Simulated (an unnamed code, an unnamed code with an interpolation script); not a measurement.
**Settings in Wannier-interpolated G0W0: CsPbF3 (R3c)**

Wanted: errors and cost of interpolated bands of CsPbF3 (R3c) under coarser or faulty settings.

Calculated with the unnamed code; maximally localised Wannier functions, LDA, plane waves, PAW; PAW set soft_1.

### Step 1. The structure

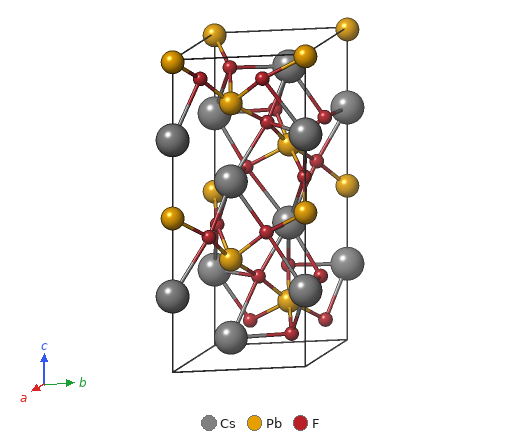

Start, viewed slightly off an axis; caesium grey, lead orange, fluorine red. This picture shows the conventional cell, with its axes. Bonds to atoms that aren't drawn are left out. Some periodic images of atoms are drawn too.

The cell and positions come from the Crystallography Open Database and are kept as given unless a step says otherwise. Spin-orbit coupling is left out unless a step names it.

### Step 2. Wannier model on 8×8×8

The input, input.yaml:

```yaml
crystal:
  lattice:
    - [3.424965, 1.9774044647, 5.3735]
    - [-3.424965, 1.9774044647, 5.3735]
    - [0.0, -3.9548089294, 5.3735]
  atoms:
    - { symbol: Cs, position: [0.2428, 0.2428, 0.2428] }
    - { symbol: Cs, position: [0.7428, 0.7428, 0.7428] }
    - { symbol: Pb, position: [0.9924, 0.9924, 0.9924] }
    - { symbol: Pb, position: [0.4924, 0.4924, 0.4924] }
    - { symbol: F, position: [0.7819, 0.6854, 0.2827] }
    - { symbol: F, position: [0.2827, 0.7819, 0.6854] }
    - { symbol: F, position: [0.6854, 0.2827, 0.7819] }
    - { symbol: F, position: [0.7827, 0.1854, 0.2819] }
    - { symbol: F, position: [0.1854, 0.2819, 0.7827] }
    - { symbol: F, position: [0.2819, 0.7827, 0.1854] }
kpoints:
  mp_grid: { grid: [4, 4, 4] }
hamiltonian:
  xc: lda
  pseudopotentials: { kind: paw, paw: { folder: soft_1 }, xc_functional: pbe }
scf:
  occupations: { method: fixed }
  n_extra_bands: 116
output:
  wannier:
    kmesh: [8, 8, 8]
    projections:
      - { species: F, l: p, shell: 2 }
      - { species: Pb, l: s, shell: 6 }
      - { species: Pb, l: p, shell: 6 }
    minimise: true
    write_hr: true
    seedname: w
    conv_tol: 1.0e-06
    max_iter: 20000
    stability_check: false
    disentanglement:
      window: [-0.02, 13.19]
      frozen_window: [-0.02, 10.19]
      conv_tol: 1.0e-08
```

On the command line:

```sh
dft run input.yaml --threads 2 --pin off --max-ram 92160MiB --backend cuda --events-out ev --progress --plain --runs-dir out --devices 1 --max-vram 13GiB
```

Numbers of over 12 decimals in the logs are rounded to 6 here.

The log of the run:

```text
scf.n_extra_bands = 116 over 44 filled bands (N_el = 88.0): the run solves 160 bands
GPUs: using 1 of 1 available (devices: 1).
Engine: dft, x86_64-unknown-linux-gnu
Pseudopotentials: kind: paw
Pseudopotential: Cs, paw, valence charge 9, recommended cutoff 420 eV (normal), soft_1/Cs.paw
Pseudopotential: Pb, paw, valence charge 14, recommended cutoff 420 eV (normal), soft_1/Pb.paw
Pseudopotential: F, paw, valence charge 7, recommended cutoff 420 eV (normal), soft_1/F.paw
Functional definition: SPW92
  exchange = slater_x
  correlation = pw_c
device memory: the entry about to start is reckoned to put 3.9 GiB on a device that reports 44.7 GiB free (of which the cap on the GPU budget leaves the run 13.0 GiB)
GPU FFT provider: cuFFT
GPU libraries: cuBLAS 13.8.2, cuFFT 12.4.0, cuSOLVER 12.3.4
Crystal: 10 atoms, lattice volume = 218.353 Å³
Basis set: ecut = 420 eV, 4259 PW (Γ)
Bands: 160, of which v1, the nominal top of the filled ones, is band 44 counted from 1 (43 counted from 0)
Symmetry: 6 space group operations
Space group: R3c (ITA 161), of the structure as read, at distance tolerance 6.0e-5 Å
k-points: 13 of 64 (time reversal used)
Non-local potential: Cs, projectors of the file, l = 0: 3, l = 1: 2, l = 2: 2, l = 3: 2
Non-local potential: Pb, projectors of the file, l = 0: 2, l = 1: 2, l = 2: 2, l = 3: 1
Non-local potential: F, projectors of the file, l = 0: 2, l = 1: 2, l = 2: 1
PAW form: soft (Blöchl's): semilocal exchange-correlation on the pseudo side does not see the compensation charge
PAW frozen core: Cs, regenerated for the run's functional, and the local potential with it (the file was generated under x = pbe(κ = 0.804, μ = 0.219515), c = pbe(β = 0.066725))
PAW frozen core: Pb, regenerated for the run's functional, and the local potential with it (the file was generated under x = pbe(κ = 0.804, μ = 0.219515), c = pbe(β = 0.066725))
PAW frozen core: F, regenerated for the run's functional, and the local potential with it (the file was generated under x = pbe(κ = 0.804, μ = 0.219515), c = pbe(β = 0.066725))
PAW one-centre angular grid: Cs, 194 points (default); XC on 64 Gauss nodes
PAW one-centre angular grid: Pb, 590 points (default); XC on 64 Gauss nodes
PAW one-centre angular grid: F, 110 points (default); XC on 64 Gauss nodes
Initial density: superposition of atomic densities (chi_scale 0.1, normalization cell, long waves kept (reshape's long-wave potential 0.00 eV rms))
Initial wavefunctions: pseudopotential atomic-orbital guess
GPU buffer pool allocated for 91125 grid points (all kernels)
GPU transforms: local potential and band sums: pruned to the plane-wave sphere, on 45×45×45
Functional: x = slater, c = lda
[...]
SCF iter   3: F=—  HF=-38989.020409 eV  |F-HF|=—  |Δ(HF+E_count)|=    2.49e0  Δρ=1.39e-2  dr2=5.35e-1  ethr=3.10e-3  ⟨swp⟩=2.0  Hψ=3037  notcnv=0  defer=1435
SCF iter   4: F=—  HF=-38988.911333 eV  |F-HF|=—  |Δ(HF+E_count)|=   1.09e-1  Δρ=5.29e-3  dr2=5.39e-2  ethr=6.08e-4  ⟨swp⟩=2.0  Hψ=2431  notcnv=0  defer=1472
SCF iter   5: F=—  HF=-38988.899450 eV  |F-HF|=—  |Δ(HF+E_count)|=   1.19e-2  Δρ=8.49e-4  dr2=1.07e-3  ethr=6.13e-5  ⟨swp⟩=2.0  Hψ=916  notcnv=0  defer=1478
SCF iter   6: F=—  HF=-38988.899192 eV  |F-HF|=—  |Δ(HF+E_count)|=   2.58e-4  Δρ=1.56e-4  dr2=5.10e-5  ethr=1.22e-6  ⟨swp⟩=2.5  Hψ=2971  notcnv=0  defer=1478
SCF iter   7: F=—  HF=-38988.899545 eV  |F-HF|=—  |Δ(HF+E_count)|=   3.52e-4  Δρ=4.11e-5  dr2=4.91e-6  ethr=5.80e-8  ⟨swp⟩=2.0  Hψ=1121  notcnv=0  defer=1435
SCF iter   8: F=—  HF=-38988.899544 eV  |F-HF|=—  |Δ(HF+E_count)|=   8.43e-7  Δρ=1.33e-5  dr2=3.96e-7  ethr=5.58e-9  ⟨swp⟩=2.0  Hψ=1121  notcnv=0  defer=1435
SCF iter   9: F=-38988.899544 eV  HF=-38988.899544 eV  |F-HF|=1.67e-9  |Δ(HF+E_count)|=   8.73e-8  Δρ=1.25e-6  dr2=2.93e-9  ethr=1.14e-10  ⟨swp⟩=17.5  Hψ=21232  notcnv=0
SCF 1 converged in 9 iterations: F = -38988.899544 eV  dr2 = 2.93e-9
[...]
device memory: the entry about to start is reckoned to put 4.4 GiB (of the 4.6 GiB reckoned in all, the device holds 0.2 GiB already) on a device that reports 41.1 GiB free (of which the cap on the GPU budget leaves the run 12.9 GiB)
NSCF: frozen V_eff on 13 k-points
[...]
device memory: the entry about to start is reckoned to put 3.8 GiB on a device that reports 41.2 GiB free (of which the cap on the GPU budget leaves the run 13.0 GiB)
NSCF: frozen V_eff on 67 k-points
the Wannier pass solved 67 of the 512 points of its mesh, and has the states at the others by symmetry: states obtained by the crystal's operations at points that were solved too leave a residual of 3.66e-13 eV (read by the count's bands and the next), within 5.56e-6 eV
SCF converged after 9 iterations
Free energy (F): -38988.899544 eV
Harris-Foulkes:  -38988.899544 eV  (|F-HF|=1.67e-9)
Internal energy: -38988.899544 eV  (E = F + TS)
E sigma→0 (E₀):  -38988.899544 eV
Fermi energy:    4.850374 eV
--- Per-component energies (eV) ---
  E_band       = -446.558845
  E_kinetic    = 2048.044857
  E_local      = -7049.058496  (includes V_loc(G=0)·N_el)
  E_nonlocal   = 1204.394399
  E_hartree    = 2741.365534
  E_xc         = -1219.968788
  E_vxc        = -1142.306345  (∫ρ·V_xc dr)
  E_paw        = -31113.674718  (= ΣΔE_a)
  E_vpaw       = -990.369783  (= ΣTr[D̂ρ^β])
  E_aug_tail   = 0.004174  (compensation charges beyond the density's cutoff)
  E_ewald      = -5601.071887
  E_core_change = 1.065382  (= ΣΔE_core)
  E_smearing   = -0.000000  (= −TS)
  E_closure    = -0.000000  (closes the sum)
  Σ components = -38988.899544   (vs F -38988.899544, Δ=0.00e0)
--- Band table (eV; the first three rows and the last of 13) ---
  k-point 0: bands = [... 40 lower, 1.9969, 1.9969, 2.1792, 4.8504, 8.1045, 8.1045, 8.2226, 9.8984, ... 112 higher]
  k-point 1: bands = [... 40 lower, 1.9792, 1.9864, 2.3896, 4.3552, 8.3785, 8.5485, 9.0097, 9.8319, ... 112 higher]
  k-point 2: bands = [... 40 lower, 1.9875, 1.9875, 3.2569, 3.2569, 9.2947, 9.2947, 9.5139, 9.5139, ... 112 higher]
  k-point 12: bands = [... 40 lower, 1.9031, 1.9031, 3.2479, 3.2479, 9.5896, 9.5896, 9.5936, 9.5936, ... 112 higher]
```

Run time: 34 s. Hardware: 1 × NVIDIA H100 80GB HBM3 (shared by 6 runs) with 2 threads of AMD EPYC 7R13 (Zen 3), shared host; peak memory 2.6 GiB.

The run ended with an error after its SCF cycle had converged; no result of it is taken.

### Step 3. Wannier model on 8×8×8

Edit input.yaml of step 2 so:

```diff
@@ -28,2 +28,3 @@
     projections:
+      - { species: Cs, l: s, shell: 6 }
       - { species: F, l: p, shell: 2 }
@@ -38,3 +39,3 @@
     disentanglement:
-      window: [-0.02, 13.19]
+      window: [-0.02, 17.92]
       frozen_window: [-0.02, 10.19]
```

The log of the run:

```text
scf.n_extra_bands = 116 over 44 filled bands (N_el = 88.0): the run solves 160 bands
GPUs: using 1 of 1 available (devices: 1).
Engine: dft, x86_64-unknown-linux-gnu
Pseudopotentials: kind: paw
Pseudopotential: Cs, paw, valence charge 9, recommended cutoff 420 eV (normal), soft_1/Cs.paw
Pseudopotential: Pb, paw, valence charge 14, recommended cutoff 420 eV (normal), soft_1/Pb.paw
Pseudopotential: F, paw, valence charge 7, recommended cutoff 420 eV (normal), soft_1/F.paw
Functional definition: SPW92
  exchange = slater_x
  correlation = pw_c
device memory: the entry about to start is reckoned to put 3.9 GiB on a device that reports 41.4 GiB free (of which the cap on the GPU budget leaves the run 13.0 GiB)
GPU FFT provider: cuFFT
GPU libraries: cuBLAS 13.8.2, cuFFT 12.4.0, cuSOLVER 12.3.4
Crystal: 10 atoms, lattice volume = 218.353 Å³
Basis set: ecut = 420 eV, 4259 PW (Γ)
Bands: 160, of which v1, the nominal top of the filled ones, is band 44 counted from 1 (43 counted from 0)
Symmetry: 6 space group operations
Space group: R3c (ITA 161), of the structure as read, at distance tolerance 6.0e-5 Å
k-points: 13 of 64 (time reversal used)
Non-local potential: Cs, projectors of the file, l = 0: 3, l = 1: 2, l = 2: 2, l = 3: 2
Non-local potential: Pb, projectors of the file, l = 0: 2, l = 1: 2, l = 2: 2, l = 3: 1
Non-local potential: F, projectors of the file, l = 0: 2, l = 1: 2, l = 2: 1
PAW form: soft (Blöchl's): semilocal exchange-correlation on the pseudo side does not see the compensation charge
[...]
Wannier search: line search 200 of at most 20000: gauge-dependent spread (as the search counts it) 67.2681881 Å², largest recent change 2.6e-2 Å² against conv_tol 1.0e-6 Å², 0 stops escaped
Wannier search: line search 300 of at most 20000: gauge-dependent spread (as the search counts it) 66.2063632 Å², largest recent change 5.9e-3 Å² against conv_tol 1.0e-6 Å², 0 stops escaped
Wannier search: line search 400 of at most 20000: gauge-dependent spread (as the search counts it) 65.6877704 Å², largest recent change 4.7e-3 Å² against conv_tol 1.0e-6 Å², 0 stops escaped
Wannier search: line search 500 of at most 20000: gauge-dependent spread (as the search counts it) 64.5677918 Å², largest recent change 1.9e-2 Å² against conv_tol 1.0e-6 Å², 0 stops escaped
Wannier search: line search 600 of at most 20000: gauge-dependent spread (as the search counts it) 63.6574467 Å², largest recent change 2.3e-2 Å² against conv_tol 1.0e-6 Å², 0 stops escaped
Wannier search: line search 700 of at most 20000: gauge-dependent spread (as the search counts it) 4.3658077 Å², largest recent change 5.4e-4 Å² against conv_tol 1.0e-6 Å², 0 stops escaped
[...]
Wannier search: line search 8900 of at most 20000: gauge-dependent spread (as the search counts it) 4.1756651 Å², largest recent change 1.9e-6 Å² against conv_tol 1.0e-6 Å², 0 stops escaped
Wannier search: line search 9000 of at most 20000: gauge-dependent spread (as the search counts it) 4.1755296 Å², largest recent change 1.8e-6 Å² against conv_tol 1.0e-6 Å², 0 stops escaped
Wannier search: line search 9100 of at most 20000: gauge-dependent spread (as the search counts it) 4.1753983 Å², largest recent change 1.4e-6 Å² against conv_tol 1.0e-6 Å², 0 stops escaped
Wannier search: line search 9200 of at most 20000: gauge-dependent spread (as the search counts it) 4.1752697 Å², largest recent change 1.7e-6 Å² against conv_tol 1.0e-6 Å², 0 stops escaped
[key lines of the parts left out:]
SCF converged after 9 iterations
Free energy (F): -38988.899544 eV
Fermi energy:    4.850374 eV
```

The job ended after 5.3 min (1 × NVIDIA H100 80GB HBM3 (shared by 6 runs) with 2 threads; peak memory 2.8 GiB).

The run stopped after its SCF cycle had converged; no result of it is taken.

### Step 4. Wannier model on 8×8×8

Localised functions give a small Hamiltonian that interpolates between mesh points at no cost.

Edit input.yaml of step 3 so:

```diff
@@ -28,3 +28,3 @@
     projections:
-      - { species: Cs, l: s, shell: 6 }
+      - { species: Cs, l: p, shell: 5 }
       - { species: F, l: p, shell: 2 }
@@ -39,4 +39,4 @@
     disentanglement:
-      window: [-0.02, 17.92]
-      frozen_window: [-0.02, 10.19]
+      window: [-3.8, 12.59]
+      frozen_window: [-3.8, 9.59]
       conv_tol: 1.0e-08
```

The log of the run:

```text
[...]
GPUs: using 1 of 1 available (devices: 1).
[...]
GPU FFT provider: cuFFT
GPU libraries: cuBLAS 13.8.2, cuFFT 12.4.0, cuSOLVER 12.3.4
Crystal: 10 atoms, lattice volume = 218.353 Å³
Basis set: ecut = 420 eV, 4259 PW (Γ)
Bands: 160, of which v1, the nominal top of the filled ones, is band 44 counted from 1 (43 counted from 0)
Symmetry: 6 space group operations
[...]
k-points: 13 of 64 (time reversal used)
[...]
GPU buffer pool allocated for 91125 grid points (all kernels)
[...]
SCF iter   1: F=—  HF=-38997.210365 eV  |F-HF|=—  |Δ(HF+E_count)|=         —  Δρ=1.31e-1  dr2=3.18e1  ethr=3.10e-3  ⟨swp⟩=4.5  Hψ=7270  notcnv=0  defer=1471
[...]
SCF iter   9: F=-38988.899544 eV  HF=-38988.899544 eV  |F-HF|=1.67e-9  |Δ(HF+E_count)|=   8.73e-8  Δρ=1.25e-6  dr2=2.93e-9  ethr=1.14e-10  ⟨swp⟩=17.5  Hψ=21232  notcnv=0
SCF 1 converged in 9 iterations: F = -38988.899544 eV  dr2 = 2.93e-9
[...]
NSCF: frozen V_eff on 13 k-points
[...]
SCF converged after 9 iterations
Free energy (F): -38988.899544 eV
[...]
Internal energy: -38988.899544 eV  (E = F + TS)
E sigma→0 (E₀):  -38988.899544 eV
Fermi energy:    4.850374 eV
[...]
--- Band table (eV; the first three rows and the last of 13) ---
  k-point 0: bands = [... 40 lower, 1.9969, 1.9969, 2.1792, 4.8504, 8.1045, 8.1045, 8.2226, 9.8984, ... 112 higher]
  k-point 1: bands = [... 40 lower, 1.9792, 1.9864, 2.3896, 4.3552, 8.3785, 8.5485, 9.0097, 9.8319, ... 112 higher]
  k-point 2: bands = [... 40 lower, 1.9875, 1.9875, 3.2569, 3.2569, 9.2947, 9.2947, 9.5139, 9.5139, ... 112 higher]
  k-point 12: bands = [... 40 lower, 1.9031, 1.9031, 3.2479, 3.2479, 9.5896, 9.5896, 9.5936, 9.5936, ... 112 higher]
[...]
```

Wall time 59 s (1 × NVIDIA H100 80GB HBM3 (shared by 6 runs) with 2 threads); peak memory 2.6 GiB; 70 s of CPU time.

This step gave:

| Item | Value |
| --- | --- |
| gauge-invariant spread | 48.67 Å² |
| diagonal spread | 0.03783 Å² |
| off-diagonal spread | 3.589 Å² |
| total spread | 52.30 Å² |
| least projectability | 0.5060 |
| localisation steps | 716 |
| disentanglement steps | 178 |
| r.m.s. interpolation error | 6.77e-4 eV |
| r.m.s. error near the gap | 0.001769 eV |

Near the gap the model misses directly solved bands by 1.8 meV r.m.s. and by 22 meV at most in the window tested. This tests the starting bands, not the corrections carried with them.

Frozen up to 4.74 eV; above it the model need not follow the bands. Electronic bands along the path, in eV, zero at the valence-band top:

```csv
point,band 41,band 42,band 43,band 44,band 45,band 46,band 47,band 48
Γ,-2.85,-2.85,-2.67,0.00,3.25,3.25,3.37,5.44
T,-2.95,-2.95,-1.60,-1.60,4.74,4.74,4.75,4.75
H2,-2.87,-2.87,-1.23,-1.23,3.78,3.78,4.97,4.97
jump to H0,-2.87,-2.87,-1.23,-1.23,3.78,3.78,4.97,4.97
L,-2.86,-2.86,-1.59,-1.59,4.44,4.44,4.66,4.66
Γ,-2.85,-2.85,-2.67,0.00,3.25,3.25,3.37,5.44
S0,-2.91,-2.82,-1.41,-1.06,3.61,4.14,4.46,5.23
jump to S2,-2.91,-2.82,-1.41,-1.06,3.61,4.14,4.46,5.23
F,-2.92,-2.79,-1.56,-0.67,3.47,4.10,4.16,5.62
Γ,-2.85,-2.85,-2.67,0.00,3.25,3.25,3.37,5.44
```

The same for Kohn-Sham, solved directly:

```csv
point,band 41,band 42,band 43,band 44,band 45,band 46,band 47,band 48
Γ,-2.85,-2.85,-2.67,0.00,3.25,3.25,3.37,5.05
T,-2.95,-2.95,-1.60,-1.60,4.74,4.74,4.74,4.74
H2,-2.87,-2.87,-1.23,-1.23,3.78,3.78,4.97,4.97
H0,-2.87,-2.87,-1.23,-1.23,3.78,3.78,4.97,4.97
L,-2.86,-2.86,-1.59,-1.59,4.44,4.44,4.66,4.66
Γ,-2.85,-2.85,-2.67,0.00,3.25,3.25,3.37,5.05
S0,-2.92,-2.82,-1.41,-1.06,3.61,4.14,4.46,5.23
S2,-2.92,-2.82,-1.41,-1.06,3.61,4.14,4.46,5.23
F,-2.92,-2.79,-1.56,-0.67,3.47,4.10,4.16,5.62
Γ,-2.85,-2.85,-2.67,0.00,3.25,3.25,3.37,5.05
```

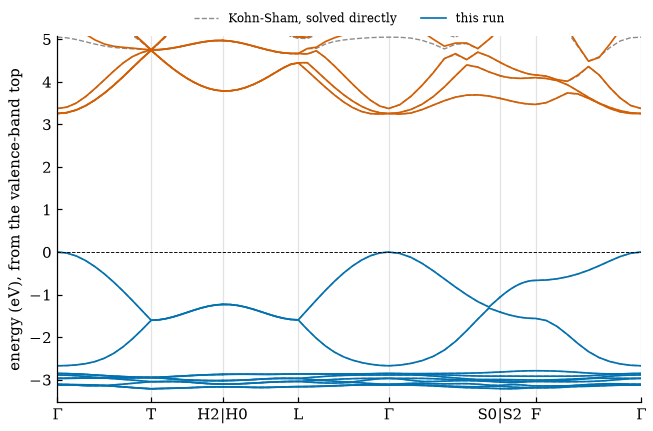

Electronic bands along the path; lines of filled and empty bands in two colours; dashed: Kohn-Sham, solved directly.

(Part 1 of 2 ends here.)

[Paths, hosts, dates, memory and timing lines, banners, echoed tables and standing remarks are left out of the program output.]

[Logs are printed without paths, hosts, clocks, repeated set-up lines and the standing remarks that a program may print on its own settings, such as how far it seeks lower states.]

[Runs of the session that timed out or met a known fault of the program may be left out.]

[Hosts, paths, dates, database ids (printed as entryN), source tags and the programs' standing remarks are cut or masked in the printed files.]
